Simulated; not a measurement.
## Single-point calculation of CeAl (part 1 of 3)

The run: single-point calculation of CeAl (Pm-3m, 2 atoms in the cell). Method and program: DFT, PBE, PAW with the program's default frozen-core files, fully relativistic files with spin-orbit coupling.

The structure derives from a Materials Project entry. It belongs to a series of runs on one base structure; here: spin-orbit coupling, moments along 110, PAW files. Figures and captions count atoms from 1; the log counts them from 0 in places.

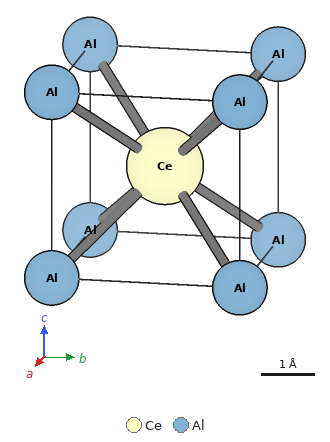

The input geometry (ball-and-stick view of the cell of the calculation, seen slightly off an axis). Near neighbours in the crystal (not all of them lie inside the picture): Ce has 8 Al at 3.18 Å; Al has 8 Ce at 3.18 Å.

**The input**
```yaml
crystal:
  lattice:
    - [3.673359, 0.0, 0.0]
    - [0.0, 3.673359, 0.0]
    - [0.0, 0.0, 3.673359]
  atoms:
    - { symbol: Ce, position: [0.5, 0.5, 0.5], spin: 0.7, spin_axis: [0.70710678, 0.70710678, 0.0] }
    - { symbol: Al, position: [0.0, 0.0, 0.0] }
magnetization:
  noncollinear: true
  spin_orbit: true
kpoints:
  mp_grid: { grid: [8, 8, 8] }
scf:
  occupations: { method: fermi_dirac, width: 0.025 }
  convergence: { dr2_threshold: 1.0e-09 }
  max_iter: 120
hamiltonian:
  xc: pbe
  pseudopotentials: { kind: paw_fr }
output:
  eigenvalues: false
  hubbard: { sites: [{ species: Ce, l: f }] }
```

Run on 2 threads of Intel Xeon (Granite Rapids), 64 GiB of memory available, shared host.

Command:
```bash
dft run input.yaml --threads 2 --pin off --max-ram 4096MiB --backend cpu --events-out ev --progress --plain --runs-dir out
```

**Output**
```
settings of this run that can trade accuracy for cost: output.eigenvalues: false. Do not mix this run's numbers with those of runs without the same settings; the input reference describes each key
Ce: projections on atomic orbitals take those of the free atom [Kr 4d10] 4f1 5s2 5p6 5d1 6s2, of charge +0.00 (hamiltonian.pseudopotentials.projection_atoms); the dataset's partial waves leave at most 7.5e-7 of an orbital's norm unspanned inside its sphere
band count auto-derived: 36, from the close of a first SCF at 24 (N_el = 15.0; filled up to band 15; 24 by the electrons, moments and atoms)
Engine: dft, x86_64-unknown-linux-gnu
Pseudopotentials: kind: paw_fr
Pseudopotential: Ce, paw_fr, valence charge 12, recommended cutoff 420 eV (normal), Ce.paw#standard-fr
Pseudopotential: Al, paw_fr, valence charge 3, recommended cutoff 420 eV (normal), Al.paw#standard-fr
Functional definition: PBE
  parameter kappa = 0.804
  parameter beta = 0.06672455060314922
  exchange = pbe_x(kappa = kappa, mu = beta*pi^2/3)
  correlation = pbe_c(beta = beta)
Crystal: 2 atoms, lattice volume = 49.567 Å³
Basis set: ecut = 420 eV, 949 PW (Γ)
Bands: 24, of which v1, the nominal top of the filled ones, is band 15 counted from 1 (14 counted from 0)
Symmetry: 4 space group operations + 4 with time reversal
Magnetic group: BNS 65.486 (UNI 584), of the structure as read, at distance tolerance 3.7e-5 Å
k-points: 105 of 512 (time reversal used)
Projection manifold: j_resolved (fully-relativistic pseudo-atomic orbitals)
Non-local potential: Ce, projectors of the file, l = 0: 3, l = 1: 4, l = 2: 4, l = 3: 6
Non-local potential: Al, projectors of the file, l = 0: 2, l = 1: 4, l = 2: 2
PAW form: soft (Blöchl's): semilocal exchange-correlation on the pseudo side does not see the compensation charge
PAW one-centre angular grid: Ce, 590 points (default); XC on 64 Gauss nodes
PAW one-centre angular grid: Al, 110 points (default); XC on 64 Gauss nodes
Initial density: superposition of atomic densities (chi_scale 0.1, normalization cell)
Starting moments: Σ|m| = 0.7 μB on 1 of 2 sites
Initial wavefunctions: pseudopotential atomic-orbital guess
Functional: x = pbe(κ = 0.804, μ = 0.2195149727645171), c = pbe(β = 0.06672455060314922)
```

The run behind this (2 atoms in its input) needed 48 s (wall time) on 2 threads of Intel Xeon 6975P-C (Granite Rapids). The machine was shared with other jobs. The program was a development build.
